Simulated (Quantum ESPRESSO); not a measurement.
# HfS2 (P-3m1): functionals and potentials for phonons, part 3 of 5

Aim: how far do the phonons of HfS2 (P-3m1) hang on the functional and the potentials?

Quantum ESPRESSO 7.5; DFT LDA, scalar-relativistic, plane waves, PseudoDojo norm-conserving pseudopotentials.

So far, highest mode moved by the LO-TO term (cm⁻¹): step 7 (modes along a direction of q (1 0 0)) 300; step 8 (q direction 0×0×1) 327.

**9. Modes along a direction of q (1 1 1)**

The input, dynmat.in:

```
 &input
    fildyn='g.dyn',
    asr='crystal',
    fileig='dynmat.eig',
    q(1)=1.0,
    q(2)=1.0,
    q(3)=1.0,
 /
```

Started as:

```console
$ dynmat.x -in dynmat.in > dynmat.out
```

Log:

```text
[banners, grids, parts of the stress and lines that vanish by symmetry left out]
[banner, memory and clock lines left out]
Program DYNMAT v.7.5

     Reading Dynamical Matrix from file g.dyn
     ...Force constants read
     ...epsilon and Z* read
     Acoustic Sum Rule: || Z*(ASR) - Z*(orig)|| =    8.135532E-02
     Acoustic Sum Rule: ||dyn(ASR) - dyn(orig)||=    7.783719E-06

     Polarizability (A^3 units)
     multiply by 0.235303 for Clausius-Mossotti correction
        57.914681    0.000000    0.000000
         0.000000   57.914681   -0.000000
         0.000000    0.000000   28.298699

     IR activities are in (D/A)^2/amu units

# mode   [cm-1]    [THz]      IR
    1     -0.00   -0.0000    0.0000
    2      0.00    0.0000    0.0000
[...]
8    320.15    9.5980    5.7169
    9    334.79   10.0367    0.0000

[end of the log left out, with the tail of the file of modes that dynmat.x writes under the same name]
```

Wall time 0.74 s (1 thread of Intel Xeon at 2.70GHz, shared host).

Read from the output:

```yaml
highest_mode_moved_by_the_lo_to_term: 320.1 cm⁻¹
```

Zone-centre frequencies as printed; negative means imaginary. Modes:

| mode | frequency (cm⁻¹) |
| --- | --- |
| 1 | 0 |
| 2 | 0 |
| 3 | 0 |
| 4 | 154.7 |
| 5 | 265 |
| 6 | 265 |
| 7 | 267.2 |
| 8 | 320.1 |
| 9 | 334.8 |

The field moves 2 modes; the highest of them now lies at 320 cm⁻¹, where the highest that moved away lay at 309.

**10. Relaxation, PBE, PseudoDojo NC**

Each level has its own equilibrium cell, and frequencies belong to that cell.

The potential files change with the level, under the same file names as before.

This step: DFT PBE, scalar-relativistic, plane waves, PseudoDojo norm-conserving pseudopotentials (Quantum ESPRESSO 7.5).

The input, relax.in:

```
 &control
    calculation='vc-relax',
    prefix='x',
    outdir='./tmp',
    pseudo_dir='./pseudo',
    tprnfor=.true.,
    tstress=.true.,
    forc_conv_thr=2.0d-05,
    etot_conv_thr=1.0d-07,
    nstep=40,
 /
 &system
    ibrav=4,
    celldm(1)=6.70757895,
    celldm(3)=1.59890053,
    nat=3,
    ntyp=2,
    ecutwfc=70,
    occupations='fixed',
    nbnd=14,
 /
 &electrons
    conv_thr=1.0d-11,
    mixing_beta=0.7,
    electron_maxstep=100,
 /
 &ions
 /
 &cell
    press_conv_thr=0.2,
 /
ATOMIC_SPECIES
 Hf    178.4900  Hf.upf
 S      32.0600  S.upf
ATOMIC_POSITIONS crystal
 Hf     0.000000000   0.000000000   0.000000000
 S      0.666666667   0.333333333   0.745994855
 S      0.333333333   0.666666667   0.254005145
K_POINTS automatic
 9 9 4 0 0 0
```

Started as:

```console
$ OMP_NUM_THREADS=1 mpirun -n 4 pw.x -nk 4 -in relax.in > relax.out
```

Log:

```text
[banners, grids, parts of the stress and lines that vanish by symmetry left out]
[banner, memory and clock lines left out]
Program PWSCF v.7.5

[...]
kinetic-energy cutoff     =      70.0000  Ry
     charge density cutoff     =     280.0000  Ry
     scf convergence threshold =      1.0E-11
[...]
energy convergence thresh.=      1.0E-07
     force convergence thresh. =      2.0E-05
     press convergence thresh. =      2.0E-01
     Exchange-correlation= PBE
                           (   1   4   3   4   0   0   0)
[...]
12 Sym. Ops., with inversion, found
[...]
number of k points=    43
[...]
End of self-consistent calculation
[...]
highest occupied, lowest unoccupied level (ev):     8.5146    9.3232
!    total energy              =    -157.17825306 Ry
[...]
convergence has been achieved in  13 iterations
[...]
charge density cutoff     =     280.0000  Ry
     scf convergence threshold =      1.0E-13
[...]
press convergence thresh. =      2.0E-01
     Exchange-correlation= PBE
                           (   1   4   3   4   0   0   0)
[...]
12 Sym. Ops., with inversion, found
[...]
number of k points=    43
[...]
End of self-consistent calculation
[...]
highest occupied, lowest unoccupied level (ev):     5.3190    6.6110
!    total energy              =    -157.19012474 Ry
[...]
convergence has been achieved in  21 iterations
[...]
atom    1 type  1   force =     0.00000000   -0.00000000    0.00000000
     atom    2 type  2   force =     0.00000000   -0.00000000    0.00000443
     atom    3 type  2   force =    -0.00000000   -0.00000000   -0.00000443
     Total force =     0.000006     Total SCF correction =     0.000001
[...]
total   stress  (Ry/bohr**3)                   (kbar)     P=        0.17
[...]
XML data file, charge density, pseudopotentials, collected wavefunctions
```

It took 4.4 min on 4 MPI ranks.

Step by step:

| step | energy less that of the first step (eV) | largest force (eV/Å) | pressure (GPa) | volume (Å³) |
| --- | --- | --- | --- | --- |
| 1 | 0.0000 | 0.4554 | 7.62 | 61.92 |
| 2 | -0.0784 | 0.1559 | 2.47 | 64.36 |
| 3 | -0.0929 | 0.3330 | 0.61 | 65.67 |
| 4 | -0.1022 | 0.3614 | -0.29 | 66.71 |
| 5 | -0.1095 | 0.3225 | -0.58 | 67.43 |
| 6 | -0.1183 | 0.2311 | -0.65 | 68.27 |
| 7 | -0.1276 | 0.0772 | -0.42 | 69.36 |
| 8 | -0.1336 | 0.0674 | -0.02 | 70.34 |
| 9 | -0.1387 | 0.1444 | 0.31 | 71.08 |
| 10 | -0.1459 | 0.1808 | 0.60 | 72.01 |
| 11 | -0.1543 | 0.1461 | 0.72 | 73.33 |
| 12 | -0.1587 | 0.0541 | 0.48 | 74.76 |
| 13 | -0.1599 | 0.0068 | 0.22 | 75.86 |
| 14 | -0.1604 | 0.0076 | 0.04 | 76.94 |
| 15 | -0.1605 | 0.0028 | 0.00 | 77.44 |
| 16 | -0.1605 | 0.0005 | 0.00 | 77.49 |
| 17 | -0.1605 | 0.0001 | 0.00 | 77.48 |
| 18 | -0.1615 | 0.0001 | 0.02 | 77.48 |

| cell as run | before | after | change |
| --- | --- | --- | --- |
| a (Å) | 3.549 | 3.651 | +2.8 % |
| b (Å) | 3.549 | 3.651 | +2.8 % |
| c (Å) | 5.675 | 6.714 | +18.3 % |
| volume (Å³/atom) | 20.64 | 25.83 | +25.1 % |

The atoms that moved most (Å, as changes of fractional coordinates times the final cell):

| atom | dx | dy | dz | length |
| --- | --- | --- | --- | --- |
| S3 | 0.000 | 0.000 | -0.260 | 0.260 |
| S2 | 0.000 | 0.000 | 0.260 | 0.260 |

The relaxed structure:

```
CELL_PARAMETERS angstrom
3.65052 0.00000 0.00000
-1.82526 3.16145 0.00000
0.00000 0.00000 6.71384
ATOMIC_POSITIONS crystal
Hf 0.00000 0.00000 0.00000
S 0.66667 0.33333 0.78475
S 0.33333 0.66667 0.21525
```

Read from the output:

```
volume per atom   : 25.83 Å³
pressure          : 0.017 GPa
gap on the k-mesh : 1.292 eV
```

The volume changes by +25.1 % from the cell with which this run began.

**11. Ground state, PBE, PseudoDojo NC**

The input, scf.in:

```
 &control
    calculation='scf',
    prefix='x',
    outdir='./tmp',
    pseudo_dir='./pseudo',
    tprnfor=.true.,
    tstress=.true.,
 /
 &system
    ibrav=4,
    celldm(1)=6.89848737,
    celldm(3)=1.83914445,
    nat=3,
    ntyp=2,
    ecutwfc=58.0,
    occupations='fixed',
    nbnd=14,
 /
 &electrons
    conv_thr=1.0d-12,
    mixing_beta=0.7,
    electron_maxstep=100,
 /
ATOMIC_SPECIES
 Hf    178.4900  Hf.upf
 S      32.0600  S.upf
ATOMIC_POSITIONS crystal
 Hf     0.000000000   0.000000000   0.000000000
 S      0.666666667   0.333333333   0.784751212
 S      0.333333333   0.666666667   0.215248788
K_POINTS automatic
 9 9 4 0 0 0
```

Started as:

```console
$ OMP_NUM_THREADS=1 mpirun -n 4 pw.x -nk 4 -in scf.in > scf.out
```

Log:

```text
[banners, grids, parts of the stress and lines that vanish by symmetry left out]
[banner, memory and clock lines left out]
Program PWSCF v.7.5

[...]
kinetic-energy cutoff     =      58.0000  Ry
     charge density cutoff     =     232.0000  Ry
     scf convergence threshold =      1.0E-12
[...]
Exchange-correlation= PBE
                           (   1   4   3   4   0   0   0)
[...]
12 Sym. Ops., with inversion, found
[...]
number of k points=    43
[...]
End of self-consistent calculation
[...]
highest occupied, lowest unoccupied level (ev):     5.3190    6.6110
!    total energy              =    -157.19008004 Ry
[...]
convergence has been achieved in  15 iterations
[...]
atom    1 type  1   force =     0.00000000    0.00000000    0.00000000
     atom    2 type  2   force =     0.00000000    0.00000000    0.00000194
     atom    3 type  2   force =     0.00000000    0.00000000   -0.00000194
     Total force =     0.000003     Total SCF correction =     0.000001
[...]
total   stress  (Ry/bohr**3)                   (kbar)     P=        0.15
[...]
XML data file, charge density, pseudopotentials, collected wavefunctions
```

Wall time 32 s (4 MPI ranks).

This step gave:

```yaml
pressure: 0.015 GPa
```

**12. Linear response at Γ, PBE, PseudoDojo NC**

It starts from a fresh copy of the ground state of step 11.

The input, ph.in:

```
phonons
 &inputph
    prefix='x',
    outdir='./tmp',
    fildyn='g.dyn',
    tr2_ph=1.0d-18,
    epsil=.true.,
 /
0.000000000000 0.000000000000 0.000000000000
```

Started as:

```console
$ OMP_NUM_THREADS=1 mpirun -n 4 ph.x -nk 4 -in ph.in > ph.out
```

Log:

```text
[banners, grids, parts of the stress and lines that vanish by symmetry left out]
[banner, memory and clock lines left out]
Program PHONON v.7.5

[...]
Exchange-correlation= PBE
                           (   1   4   3   4   0   0   0)
[...]
kinetic-energy cut-off    =      58.0000  Ry
     charge density cut-off    =     232.0000  Ry
     convergence threshold     =      1.0E-18
[...]
Exchange-correlation= PBE
                           (   1   4   3   4   0   0   0)
[...]
q = (   0.0000000   0.0000000   0.0000000 )
     13 Sym.Ops. (with q -> -q+G )
     G cutoff =  279.6636  (  31117 G-vectors)     FFT grid: ( 36, 36, 64)
     number of k points=    43
[...]
Mode symmetry, D_3d (-3m)  point group:
[...]
Dielectric constant
[...]
End of electric fields calculation
          Dielectric constant in cartesian axis
          (       8.987048645       0.000000000       0.000000000 )
[...]
atom    2  S     Mean Z*:       -2.48495
[...]
atom    3  S     Mean Z*:       -2.48495
[...]
q = (    0.000000000   0.000000000   0.000000000 )
[...]
freq (    1) =      -0.009220 [THz] =      -0.307552 [cm-1]
     freq (    2) =      -0.009220 [THz] =      -0.307552 [cm-1]
     freq (    3) =       0.013726 [THz] =       0.457848 [cm-1]
     freq (    4) =       4.248415 [THz] =     141.711872 [cm-1]
     freq (    5) =       4.248415 [THz] =     141.711872 [cm-1]
     freq (    6) =       7.487577 [THz] =     249.758686 [cm-1]
     freq (    7) =       7.487577 [THz] =     249.758686 [cm-1]
     freq (    8) =       9.047922 [THz] =     301.806180 [cm-1]
     freq (    9) =       9.439225 [THz] =     314.858651 [cm-1]
[...]
Mode symmetry, D_3d (-3m)  point group:
     freq (   1-   2) =         -0.3  [cm-1]   --> E_u  L_3'       I
     freq (   3-   3) =          0.5  [cm-1]   --> A_2u L_2'       I
     freq (   4-   5) =        141.7  [cm-1]   --> E_u  L_3'       I
     freq (   6-   7) =        249.8  [cm-1]   --> E_g  L_3        R
     freq (   8-   8) =        301.8  [cm-1]   --> A_2u L_2'       I
     freq (   9-   9) =        314.9  [cm-1]   --> A_1g L_1        R
```

Run time: 8.3 min. Hardware: 4 MPI ranks; 33 min of CPU time.

Numbers from this step:

| Quantity | Value |
| --- | --- |
| miss of the charge sum rule | 0.05133 e |
| largest acoustic frequency at the zone centre before the sum rule | 0.46 cm⁻¹ |
| highest optical zone-centre mode (no LO-TO term) | 314.9 cm⁻¹ |
| lowest optical zone-centre mode | 141.7 cm⁻¹ |
| mean high-frequency dielectric constant | 7.125 |
| largest Born charge in size (third of the trace) | 4.958 e |

Born charge (rows field, columns displacement), before the sum rule (e), principal values of the symmetric part by kind of site:

| atom | atoms with these values | low | middle | high | mean |
| --- | --- | --- | --- | --- | --- |
| Hf1 | 1 | 1.38 | 6.75 | 6.75 | 4.96 |
| S2 | 2 | -3.40 | -3.40 | -0.69 | -2.50 |

In full for Hf1:

```
6.75 0.00 0.00
0.00 6.75 0.00
0.00 0.00 1.38
```

The acoustic modes at Γ come out as far as 0.5 cm⁻¹ from zero, where they should vanish, a small numerical error; the Born charges miss their sum rule by 0.051 e, too much: mesh or cutoff is short for the field response.

**13. Modes with the sum rule, PBE, PseudoDojo NC**

The input, dynmat.in:

```
 &input
    fildyn='g.dyn',
    asr='crystal',
    fileig='dynmat.eig',
    lperm=.true.,
 /
```

Started as:

```console
$ dynmat.x -in dynmat.in > dynmat.out
```

Log:

```text
[banners, grids, parts of the stress and lines that vanish by symmetry left out]
[banner, memory and clock lines left out]
Program DYNMAT v.7.5

     Reading Dynamical Matrix from file g.dyn
     ...Force constants read
     ...epsilon and Z* read
     Acoustic Sum Rule: || Z*(ASR) - Z*(orig)|| =    4.191817E-02
     Acoustic Sum Rule: ||dyn(ASR) - dyn(orig)||=    1.029679E-05
     A direction for q was not specified:TO-LO splitting will be absent

     Polarizability (A^3 units)
     multiply by 0.328765 for Clausius-Mossotti correction
        49.247929    0.000000    0.000000
         0.000000   49.247929    0.000000
[...]
IR activities are in (D/A)^2/amu units

# mode   [cm-1]    [THz]      IR
    1     -0.00   -0.0000    0.0000
    2     -0.00   -0.0000    0.0000
[...]
8    301.81    9.0479    0.9339
    9    314.86    9.4392    0.0000

Electronic dielectric permittivity tensor (relative, adimensional)
[...]
... with zone-center polar mode contributions
[...]
-0.000000   39.653234    0.000000
        -0.000000    0.000000    3.683270

[end of the log left out, with the tail of the file of modes that dynmat.x writes under the same name]
```

Wall time 0.71 s (1 thread).

This step gave:

* mean static dielectric constant: 27.66

Unit eigenvectors of the mass-weighted matrix after the sum rule; no LO-TO term. Modes at Γ, with each element's share of the kinetic energy:

| mode | frequency (cm⁻¹) | symmetry | Hf % | S % |
| --- | --- | --- | --- | --- |
| 1 | 0.0 | acoustic | 74 | 26 |
| 2 | 0.0 | acoustic | 74 | 26 |
| 3 | 0.0 | acoustic | 74 | 26 |
| 4 | 141.7 | Eu | 26 | 74 |
| 5 | 141.7 | Eu | 26 | 74 |
| 6 | 249.8 | Eg | 0 | 100 |
| 7 | 249.8 | Eg | 0 | 100 |
| 8 | 301.8 | A2u | 26 | 74 |
| 9 | 314.9 | A1g | 0 | 100 |

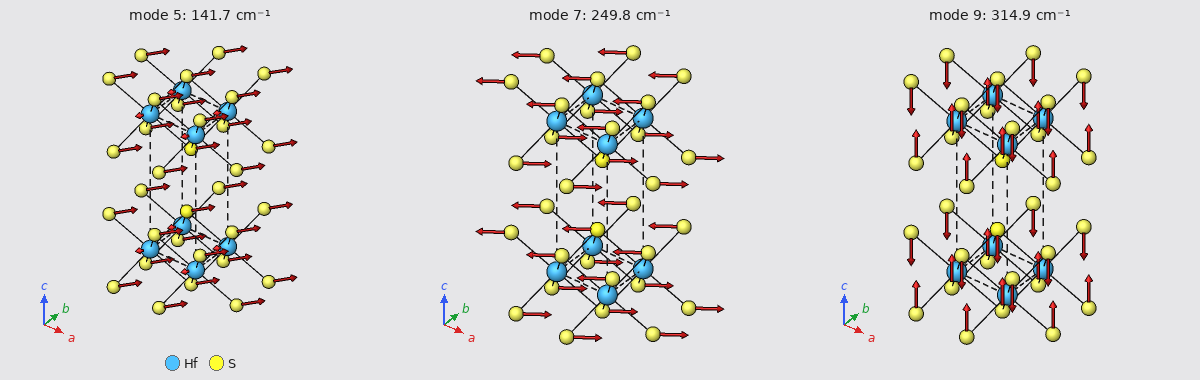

Displacement patterns of modes 5, 7 and 9 at Γ; arrows are exaggerated. Some periodic images of atoms are drawn too.

With PBE and PseudoDojo NC the highest optical mode lies at 315 cm⁻¹, -6.0 % from the first level, in a cell 25.1 % larger.

[end of part 3 of 5]

[Host names and launcher messages were left out of these logs when they were recorded.]

[Logs are printed without paths, hosts, clocks, repeated set-up lines and the standing remarks that a program may print on its own settings, such as how far it seeks lower states.]

[Hosts, paths, dates, database ids (printed as entryN), source tags and the programs' standing remarks are cut or masked in the printed files.]
